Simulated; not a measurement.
# Run report: Ga2As2N, geometry relaxation (part 1 of 3)

The run: geometry relaxation of Ga2As2N (slab, 5 atoms in the cell). Method and program: DFT PBE, scalar-relativistic, plane waves, PAW, PAW set soft_1, spin-polarised.

The structure derives from an entry of the Crystallography Open Database. The input holds or restrains some coordinates. Forces given for the steps count only the free coordinates. Figures and captions count atoms from 1; the log counts them from 0 in places.

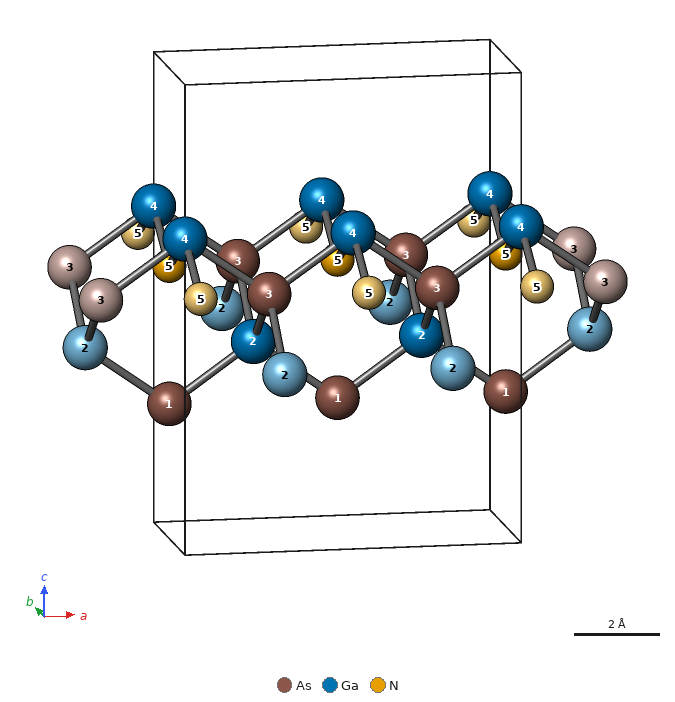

The input geometry (ball-and-stick view of the 2 × 1 repeat of the cell, with the vacuum cut short, seen slightly off an axis; neighbours outside the cell are drawn fainter; atoms are numbered from 1 in the order of the input). An atom can appear more than once, as a periodic image.

Key numbers:

```csv
quantity,value
outcome,converged under the restraints of the input
electrons treated,61
free energy,−17658.6041 eV
"work function, top face",5.24 eV
"work function, bottom face",5.74 eV
Fermi energy,−1.626 eV
gap on the k-point mesh,none (metallic)
net moment of the cell,1.53 μB
integrated absolute moment,1.91 μB
final volume,328.35 Å³
work function (upper face),5.24 eV
"largest force (length of the vector) at the end, held atoms and coordinates included",0.353 eV/Å
hardware,"2 threads of Arm Neoverse V1, 24 GiB of memory available, shared host"
wall time,8 min (CPU time 16 min)
peak memory,0.76 GiB
```

Notes:

The program warns: some starting moments were not kept; the exchange-correlation potential is rough where the density is thin.

The input:
```yaml
crystal:
  lattice:
    - [4.062960926, 0.0, 0.0]
    - [0.0, 4.062960926, 0.0]
    - [0.0, 0.0, 19.8904986572]
  atoms:
    - { symbol: As, position: [0.0, 0.5, 0.2011010417] }
    - { symbol: Ga, position: [0.5, 0.5, 0.2733201266] }
    - { symbol: As, position: [0.5, 0.0, 0.3511019681] }
    - { symbol: Ga, position: [0.0, 0.0, 0.4218345051] }
    - { symbol: "N", position: [0.0, 0.5, 0.369138472], spin: 3.0 }
basis:
  ecutwfc: 420
kpoints:
  mp_grid: { grid: [7, 7, 1] }
hamiltonian:
  xc: pbe
  pseudopotentials: { kind: paw, paw: { folder: soft_1 } }
scf:
  occupations: { method: gaussian, width: 0.05 }
output:
  forces: true
  eigenvalues: true
  populations: true
  write_density: true
  write_potential: true
  elf: true
  volumetric_format: npy
magnetization:
  spin_polarized: true
relax:
  adjacent_minimum: "off"
  f_tol: 0.025
  max_steps: 16
  constraints: [{ sites: [0, 1, 2, 3] }, { sites: [4], fix: xy }]
efield:
  axis: 3
  dipole_correction: true
  ramp_width: 0.04
```

Command:
```bash
dft run input.yaml --threads 2 --pin off --max-ram 6144MiB --backend cpu --events-out ev --progress --plain --runs-dir out
```

What the program printed:
```
Engine: dft, aarch64-unknown-linux-gnu
Pseudopotentials: kind: paw
Pseudopotential: As, paw, valence charge 15, recommended cutoff 420 eV (normal), [file]
Pseudopotential: Ga, paw, valence charge 13, recommended cutoff 420 eV (normal), [file]
Pseudopotential: N, paw, valence charge 5, recommended cutoff 420 eV (normal), [file]
Functional definition: PBE
  parameter kappa = 0.804
  parameter beta = 0.06672455060314922
  exchange = pbe_x(kappa = kappa, mu = beta*pi^2/3)
  correlation = pbe_c(beta = beta)
Crystal: 5 atoms, lattice volume = 328.345 Å³
Basis set: ecut = 420 eV, 6467 PW (Γ), exchange–correlation on 60×60×270 points (8 copies of the dense FFT grid, shifted against one another)
Bands: 39, of which v1, the nominal top of the filled ones, is band 31 counted from 1 (30 counted from 0)
Symmetry: 4 space group operations
k-points: 16 of 49
Non-local potential: As, projectors of the file, l = 0: 2, l = 1: 2, l = 2: 3, l = 3: 1
Non-local potential: Ga, projectors of the file, l = 0: 2, l = 1: 2, l = 2: 3, l = 3: 1
Non-local potential: N, projectors of the file, l = 0: 2, l = 1: 2, l = 2: 1
PAW form: soft (Blöchl's): semilocal exchange-correlation on the pseudo side does not see the compensation charge
PAW one-centre angular grid: As, 590 points (default); XC on 64 Gauss nodes
PAW one-centre angular grid: Ga, 590 points (default); XC on 64 Gauss nodes
PAW one-centre angular grid: N, 110 points (default); XC on 64 Gauss nodes
Initial density: superposition of atomic densities (neutral atoms: chi_scale 0, normalization atom)
Starting moments: Σ|m| = 3 μB on 1 of 5 sites
Initial wavefunctions: pseudopotential atomic-orbital guess
Functional: x = pbe(κ = 0.804, μ = 0.2195149727645171), c = pbe(β = 0.06672455060314922)
SCF iter   1: F=—  HF=-17657.422293 eV  |F-HF|=—  |Δ(HF+E_count)|=         —  Δρ=3.18e-2 (↑1.12e-2 ↓3.18e-2)  dr2=6.79e0  dr2_m=9.22e-1  M=1.900 μB ∫|m|=2.063 μB  β_m=0.30  ethr=3.10e-3  p=0.000 e·Å  D=4.15e-6 V/Å  ΔV_dip=-0.00 eV  dr2_dipole=8.67e-2  V_vac-E_F(+/−)=6.28/6.28 eV  ⟨swp⟩=6.8  Hψ=5294  notcnv=0  defer=6
efield: sawtooth ramp at fractional position 0.7915 (placed from the atoms, in the widest stretch of the axis that holds none; the zero of the levels goes with the place), width 0.0400; the density the first Hamiltonian is built on has a dipole p = 0.000 e·Å; the dipole correction subtracts the counter field D = 4.15e-6 V/Å, which shifts the + side's vacuum level by -0.00 eV against the − side's; the planar-averaged density in the ramp window peaks in size at 4.8e-6 e/Å³
preconditioner: auto → LDOS  [metal: Δε(μ)=0.042 eV  Ē_g=13.302 eV  σ=0.050 eV  W_gap=0.40  n_scr=48 (ndim 8)  ℏωp=13.1 eV  f_vac=0.618  D(μ)=2.89/eV (n_scr^D=6)]
spin=Collinear: LDOS preconditioning applied to the charge; magnetization (m = ρ↑ − ρ↓) channel mixes plain (no charge-response kernel on spin).
SCF iter   2: F=—  HF=-17657.302107 eV  |F-HF|=—  |Δ(HF+E_count)|=   1.20e-1  Δρ=2.39e-2 (↑7.50e-3 ↓2.39e-2)  dr2=4.06e0  dr2_m=4.76e-1  M=1.832 μB ∫|m|=1.981 μB  β_m=0.30  ethr=3.10e-3  p=0.076 e·Å  D=4.17e-2 V/Å  ΔV_dip=-0.83 eV  dr2_dipole=5.49e-3  V_vac-E_F(+/−)=5.38/6.21 eV  ⟨swp⟩=2.1  Hψ=1719  notcnv=0  defer=108  κ⁻¹=1.0e0(r=1)
SCF iter   3: F=—  HF=-17657.077923 eV  |F-HF|=—  |Δ(HF+E_count)|=   2.24e-1  Δρ=1.24e-2 (↑8.57e-3 ↓1.24e-2)  dr2=7.65e-1  dr2_m=2.72e-1  M=1.578 μB ∫|m|=1.783 μB  β_m=0.30  ethr=3.10e-3  p=0.165 e·Å  D=9.08e-2 V/Å  ΔV_dip=-1.81 eV  dr2_dipole=1.93e-1  V_vac-E_F(+/−)=4.11/5.91 eV  ⟨swp⟩=3.3  Hψ=1697  notcnv=0  defer=110  κ⁻¹=5.0e-2(r=2)
SCF iter   4: F=—  HF=-17657.289374 eV  |F-HF|=—  |Δ(HF+E_count)|=   2.11e-1  Δρ=1.36e-2 (↑3.49e-3 ↓1.36e-2)  dr2=1.25e0  dr2_m=1.69e-1  M=1.592 μB ∫|m|=1.741 μB  β_m=0.30  ethr=1.25e-3  p=0.093 e·Å  D=5.14e-2 V/Å  ΔV_dip=-1.02 eV  dr2_dipole=1.78e-3  V_vac-E_F(+/−)=4.83/5.85 eV  ⟨swp⟩=2.8  Hψ=1746  notcnv=0  defer=116  κ⁻¹=7.5e-3(r=3)
SCF iter   5: F=—  HF=-17657.251537 eV  |F-HF|=—  |Δ(HF+E_count)|=   3.78e-2  Δρ=8.91e-3 (↑3.91e-3 ↓8.91e-3)  dr2=2.67e-1  dr2_m=1.14e-1  M=1.436 μB ∫|m|=1.612 μB  β_m=0.30  ethr=1.25e-3  p=0.104 e·Å  D=5.72e-2 V/Å  ΔV_dip=-1.14 eV  dr2_dipole=2.00e-4  V_vac-E_F(+/−)=4.52/5.66 eV  ⟨swp⟩=2.0  Hψ=1397  notcnv=0  defer=117  κ⁻¹=5.2e-4(r=4)
SCF iter   6: F=—  HF=-17657.268372 eV  |F-HF|=—  |Δ(HF+E_count)|=   1.68e-2  Δρ=5.76e-3 (↑5.35e-3 ↓5.76e-3)  dr2=7.36e-3  dr2_m=9.22e-2  M=1.320 μB ∫|m|=1.504 μB  β_m=0.30  ethr=4.38e-4  p=0.118 e·Å  D=6.53e-2 V/Å  ΔV_dip=-1.30 eV  dr2_dipole=1.43e-3  V_vac-E_F(+/−)=4.22/5.52 eV  ⟨swp⟩=2.2  Hψ=1514  notcnv=0  defer=117  κ⁻¹=1.9e-4(r=5)
SCF iter   7: F=—  HF=-17657.300753 eV  |F-HF|=—  |Δ(HF+E_count)|=   3.24e-2  Δρ=4.94e-3 (↑4.94e-3 ↓4.86e-3)  dr2=1.36e-3  dr2_m=7.19e-2  M=1.262 μB ∫|m|=1.443 μB  β_m=0.30  ethr=1.21e-5  p=0.114 e·Å  D=6.27e-2 V/Å  ΔV_dip=-1.25 eV  dr2_dipole=4.13e-5  V_vac-E_F(+/−)=4.22/5.47 eV  ⟨swp⟩=2.0  Hψ=1809  notcnv=0  defer=117  κ⁻¹=5.4e-5(r=6)
SCF iter   8: F=—  HF=-17657.324584 eV  |F-HF|=—  |Δ(HF+E_count)|=   2.38e-2  Δρ=4.38e-3 (↑4.38e-3 ↓4.28e-3)  dr2=1.47e-3  dr2_m=5.60e-2  M=1.223 μB ∫|m|=1.394 μB  β_m=0.30  ethr=2.22e-6  p=0.115 e·Å  D=6.31e-2 V/Å  ΔV_dip=-1.26 eV  dr2_dipole=1.97e-5  V_vac-E_F(+/−)=4.20/5.46 eV  ⟨swp⟩=2.1  Hψ=1698  notcnv=0  defer=117  κ⁻¹=1.1e-5(r=7)
SCF iter   9: F=—  HF=-17657.342591 eV  |F-HF|=—  |Δ(HF+E_count)|=   1.80e-2  Δρ=3.81e-3 (↑3.81e-3 ↓3.79e-3)  dr2=2.21e-3  dr2_m=4.29e-2  M=1.197 μB ∫|m|=1.354 μB  β_m=0.30  ethr=2.22e-6  p=0.114 e·Å  D=6.30e-2 V/Å  ΔV_dip=-1.25 eV  dr2_dipole=9.38e-6  V_vac-E_F(+/−)=4.20/5.46 eV  ⟨swp⟩=2.0  Hψ=1625  notcnv=0  defer=117  κ⁻¹=3.2e-6(r=8)
SCF iter  10: F=—  HF=-17657.356694 eV  |F-HF|=—  |Δ(HF+E_count)|=   1.41e-2  Δρ=3.45e-3 (↑3.26e-3 ↓3.45e-3)  dr2=3.65e-3  dr2_m=3.34e-2  M=1.172 μB ∫|m|=1.316 μB  β_m=0.30  ethr=2.22e-6  p=0.112 e·Å  D=6.17e-2 V/Å  ΔV_dip=-1.23 eV  dr2_dipole=6.49e-5  V_vac-E_F(+/−)=4.22/5.45 eV  ⟨swp⟩=2.0  Hψ=1809  notcnv=0  defer=117  κ⁻¹=4.1e-6(r=8)
SCF iter  11: F=—  HF=-17657.368121 eV  |F-HF|=—  |Δ(HF+E_count)|=   1.14e-2  Δρ=3.21e-3 (↑2.92e-3 ↓3.21e-3)  dr2=7.44e-3  dr2_m=2.72e-2  M=1.140 μB ∫|m|=1.271 μB  β_m=0.30  ethr=2.22e-6  p=0.113 e·Å  D=6.20e-2 V/Å  ΔV_dip=-1.23 eV  dr2_dipole=2.18e-6  V_vac-E_F(+/−)=4.22/5.45 eV  ⟨swp⟩=2.1  Hψ=1715  notcnv=0  defer=115  κ⁻¹=2.9e-6(r=8)
SCF iter  12: F=—  HF=-17657.376639 eV  |F-HF|=—  |Δ(HF+E_count)|=   8.52e-3  Δρ=2.99e-3 (↑2.64e-3 ↓2.99e-3)  dr2=7.92e-3  dr2_m=2.28e-2  M=1.101 μB ∫|m|=1.223 μB  β_m=1.20  ethr=2.22e-6  p=0.113 e·Å  D=6.22e-2 V/Å  ΔV_dip=-1.24 eV  dr2_dipole=2.36e-6  V_vac-E_F(+/−)=4.22/5.46 eV  ⟨swp⟩=2.0  Hψ=1545  notcnv=0  defer=115
Mixer restart at iter 12: flushing history
spin-set hold released at iteration 12 (site moments contracting): the magnetisation degrees of freedom join the quasi-Newton model from the next iteration; the mixer history was flushed
SCF iter  13: F=—  HF=-17657.395119 eV  |F-HF|=—  |Δ(HF+E_count)|=   1.85e-2  Δρ=2.11e-3 (↑1.81e-3 ↓2.11e-3)  dr2=9.44e-3  dr2_m=1.03e-2  M=0.928 μB ∫|m|=1.028 μB  β_m=0.65  ethr=2.22e-6  p=0.113 e·Å  D=6.25e-2 V/Å  ΔV_dip=-1.24 eV  dr2_dipole=1.03e-4  V_vac-E_F(+/−)=4.21/5.45 eV  ⟨swp⟩=3.0  Hψ=1980  notcnv=0  defer=115
density mixer auto → msr1: a metal under ldos (density of states about μ 1.10 of a free-electron gas's, 48 screened modes)
SCF iter  14: F=—  HF=-17657.406781 eV  |F-HF|=—  |Δ(HF+E_count)|=   1.17e-2  Δρ=2.03e-3 (↑1.79e-3 ↓2.03e-3)  dr2=3.18e-3  dr2_m=1.06e-2  M=0.827 μB ∫|m|=0.917 μB  β_m=0.54  ethr=2.22e-6  p=0.113 e·Å  D=6.24e-2 V/Å  ΔV_dip=-1.24 eV  dr2_dipole=8.84e-5  V_vac-E_F(+/−)=4.19/5.44 eV  ⟨swp⟩=2.1  Hψ=1827  notcnv=0  defer=111
SCF iter  15: F=—  HF=-17657.441597 eV  |F-HF|=—  |Δ(HF+E_count)|=   3.48e-2  Δρ=1.76e-3 (↑1.76e-3 ↓1.27e-3)  dr2=7.83e-3  dr2_m=4.74e-3  M=0.387 μB ∫|m|=0.440 μB  β_m=0.91  ethr=2.22e-6  p=0.114 e·Å  D=6.30e-2 V/Å  ΔV_dip=-1.25 eV  dr2_dipole=1.03e-7  V_vac-E_F(+/−)=4.12/5.38 eV  ⟨swp⟩=3.0  Hψ=2413  notcnv=0  defer=113
SCF iter  16: F=—  HF=-17657.448453 eV  |F-HF|=—  |Δ(HF+E_count)|=   6.86e-3  Δρ=9.87e-4 (↑9.87e-4 ↓7.30e-4)  dr2=5.04e-3  dr2_m=9.45e-4  M=0.184 μB ∫|m|=0.204 μB  β_m=0.96  ethr=2.22e-6  p=0.117 e·Å  D=6.47e-2 V/Å  ΔV_dip=-1.29 eV  dr2_dipole=1.98e-5  V_vac-E_F(+/−)=4.12/5.40 eV  ⟨swp⟩=3.0  Hψ=2448  notcnv=0  defer=113
SCF iter  17: F=—  HF=-17657.447510 eV  |F-HF|=—  |Δ(HF+E_count)|=   9.43e-4  Δρ=6.77e-4 (↑6.77e-4 ↓5.99e-4)  dr2=1.28e-3  dr2_m=1.04e-3  M=0.276 μB ∫|m|=0.296 μB  β_m=0.84  ethr=2.22e-6  p=0.118 e·Å  D=6.52e-2 V/Å  ΔV_dip=-1.30 eV  dr2_dipole=3.58e-5  V_vac-E_F(+/−)=4.13/5.43 eV  ⟨swp⟩=2.4  Hψ=1980  notcnv=0  defer=114
SCF iter  18: F=—  HF=-17657.449051 eV  |F-HF|=—  |Δ(HF+E_count)|=   1.54e-3  Δρ=2.04e-4 (↑2.03e-4 ↓2.04e-4)  dr2=6.83e-5  dr2_m=1.15e-4  M=0.222 μB ∫|m|=0.232 μB  β_m=0.92  ethr=2.10e-6  p=0.120 e·Å  D=6.62e-2 V/Å  ΔV_dip=-1.32 eV  dr2_dipole=1.79e-5  V_vac-E_F(+/−)=4.13/5.45 eV  ⟨swp⟩=2.0  Hψ=1687  notcnv=0  defer=114
SCF iter  19: F=—  HF=-17657.449397 eV  |F-HF|=—  |Δ(HF+E_count)|=   3.46e-4  Δρ=1.07e-4 (↑1.07e-4 ↓7.21e-5)  dr2=7.31e-5  dr2_m=1.38e-5  M=0.183 μB ∫|m|=0.189 μB  β_m=0.91  ethr=1.12e-7  p=0.122 e·Å  D=6.74e-2 V/Å  ΔV_dip=-1.34 eV  dr2_dipole=7.97e-6  V_vac-E_F(+/−)=4.13/5.47 eV  ⟨swp⟩=3.0  Hψ=2173  notcnv=0  defer=114
SCF iter  20: F=—  HF=-17657.449403 eV  |F-HF|=—  |Δ(HF+E_count)|=   5.25e-6  Δρ=7.41e-5 (↑7.41e-5 ↓5.22e-5)  dr2=1.48e-5  dr2_m=9.20e-6  M=0.179 μB ∫|m|=0.184 μB  β_m=0.96  ethr=2.56e-8  p=0.122 e·Å  D=6.75e-2 V/Å  ΔV_dip=-1.34 eV  dr2_dipole=6.51e-7  V_vac-E_F(+/−)=4.13/5.47 eV  ⟨swp⟩=17.7  Hψ=11377  notcnv=0
SCF iter  21: F=—  HF=-17657.449418 eV  |F-HF|=—  |Δ(HF+E_count)|=   1.51e-5  Δρ=4.02e-5 (↑4.02e-5 ↓3.72e-5)  dr2=5.90e-6  dr2_m=2.85e-6  M=0.178 μB ∫|m|=0.184 μB  β_m=0.80  ethr=2.43e-8  p=0.123 e·Å  D=6.76e-2 V/Å  ΔV_dip=-1.34 eV  dr2_dipole=1.85e-8  V_vac-E_F(+/−)=4.13/5.47 eV  ⟨swp⟩=13.9  Hψ=11628  notcnv=0
SCF iter  22: F=—  HF=-17657.449418 eV  |F-HF|=—  |Δ(HF+E_count)|=   6.43e-7  Δρ=1.61e-5 (↑1.61e-5 ↓1.43e-5)  dr2=4.95e-7  dr2_m=6.53e-7  M=0.181 μB ∫|m|=0.187 μB  β_m=0.90  ethr=9.67e-9  p=0.123 e·Å  D=6.75e-2 V/Å  ΔV_dip=-1.34 eV  dr2_dipole=1.71e-7  V_vac-E_F(+/−)=4.13/5.47 eV  ⟨swp⟩=12.9  Hψ=11334  notcnv=0
SCF iter  23: F=—  HF=-17657.449420 eV  |F-HF|=—  |Δ(HF+E_count)|=   1.72e-6  Δρ=7.62e-6 (↑7.62e-6 ↓6.69e-6)  dr2=2.33e-7  dr2_m=1.43e-7  M=0.185 μB ∫|m|=0.190 μB  β_m=0.95  ethr=8.12e-10  p=0.122 e·Å  D=6.75e-2 V/Å  ΔV_dip=-1.34 eV  dr2_dipole=6.68e-8  V_vac-E_F(+/−)=4.13/5.47 eV  ⟨swp⟩=12.5  Hψ=10386  notcnv=0
SCF iter  24: F=—  HF=-17657.449421 eV  |F-HF|=—  |Δ(HF+E_count)|=   6.22e-7  Δρ=4.72e-6 (↑4.72e-6 ↓4.25e-6)  dr2=4.10e-8  dr2_m=5.53e-8  M=0.186 μB ∫|m|=0.192 μB  β_m=0.97  ethr=3.82e-10  p=0.122 e·Å  D=6.74e-2 V/Å  ΔV_dip=-1.34 eV  dr2_dipole=8.72e-9  V_vac-E_F(+/−)=4.13/5.47 eV  ⟨swp⟩=11.5  Hψ=9299  notcnv=0
SCF iter  25: F=—  HF=-17657.449421 eV  |F-HF|=—  |Δ(HF+E_count)|=   3.65e-7  Δρ=2.75e-6 (↑2.75e-6 ↓2.31e-6)  dr2=8.79e-8  dr2_m=1.65e-8  M=0.187 μB ∫|m|=0.193 μB  β_m=0.99  ethr=6.72e-11  p=0.122 e·Å  D=6.74e-2 V/Å  ΔV_dip=-1.34 eV  dr2_dipole=3.12e-8  V_vac-E_F(+/−)=4.13/5.47 eV  ⟨swp⟩=10.9  Hψ=8982  notcnv=0
SCF iter  26: F=-17657.449421 eV  HF=-17657.449421 eV  |F-HF|=1.07e-8  |Δ(HF+E_count)|=   1.11e-7  Δρ=1.83e-6 (↑1.83e-6 ↓1.14e-6)  dr2=1.38e-8  dr2_m=5.52e-9  M=0.188 μB ∫|m|=0.194 μB  ethr=6.72e-11  p=0.122 e·Å  D=6.74e-2 V/Å  ΔV_dip=-1.34 eV  dr2_dipole=5.40e-10  V_vac-E_F(+/−)=4.13/5.47 eV  ⟨swp⟩=9.7  Hψ=8231  notcnv=0
SCF 1 converged in 26 iterations: F = -17657.449421 eV  dr2 = 1.38e-8
  greatest PAW one-centre occupation: 0.999 electrons in one spin orbital (limit 2), on the As atom at site 2 (counted from 0), in its partial waves of l = 2
relax step   1: F+E_penalty+E_count = -17657.44942109 eV  Δ(F+E_penalty+E_count) = +0.000e0 eV  max|allowed force component| = 6.358e-1 eV/Å  Δτ_max = 0.0000 Å  (26 SCF iters, dr2 threshold 1.56e-5 eV, accepted)
Initial density: handed on by an earlier stage of this run
Starting moments: Σ|m| = 3 μB on 1 of 5 sites; this step starts from the density that it was given
Initial wavefunctions: those handed on with the density
iter 1 solved again at ethr=9.92e-5 eV; its pass at ethr=3.10e-3 eV (dr2=6.05e-2 eV) is discarded
```
